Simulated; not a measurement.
# How HfB₂ reflects light

HfB₂ (space group P6/mmm, No. 191), with a = 3.140 Å and c = 3.480 Å. The run used PBEsol, for independent particles, on a mesh of 15 × 15 × 11 k-points. The carriers enter as a Drude term with a damping of 0.05 eV, which is set by hand. The field points across the optic axis.

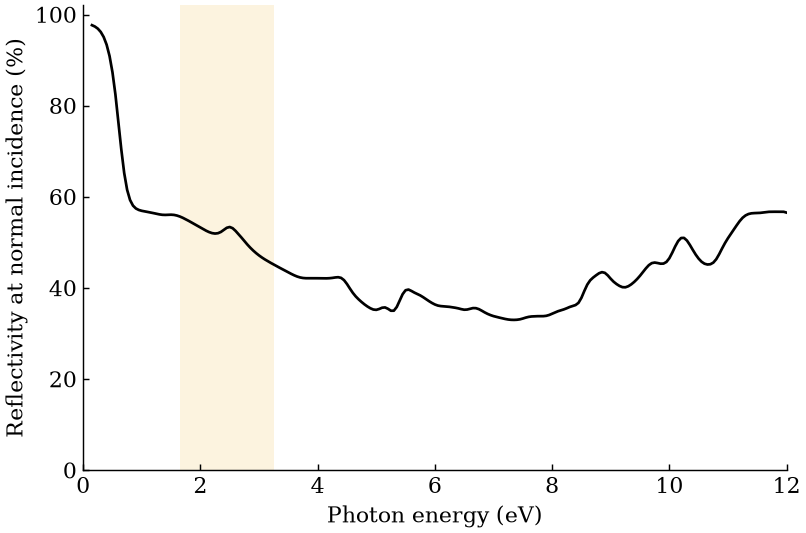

At 0.5 eV the metal reflects 87 % of the light. Within the visible range (shaded) the value runs between 45 and 56 %. Reflectivity falls under one half at 2.8 eV. The carriers alone would have a plasma energy of 4.7 eV; transitions between bands shape the curve as well.

Local fields are left out. Spin–orbit coupling, sizeable for Hf, isn't included.

Values given without a source come from calculations.

Cost of the run (SCF and optical response, PBEsol, HfB2, 3 atoms, k-mesh 12×12×9, cutoff 420 eV, dense mesh 15×15×11): 3.7 min of wall time on 4 threads of Intel Xeon at 2.50GHz (Skylake/Cascade Lake), shared host.
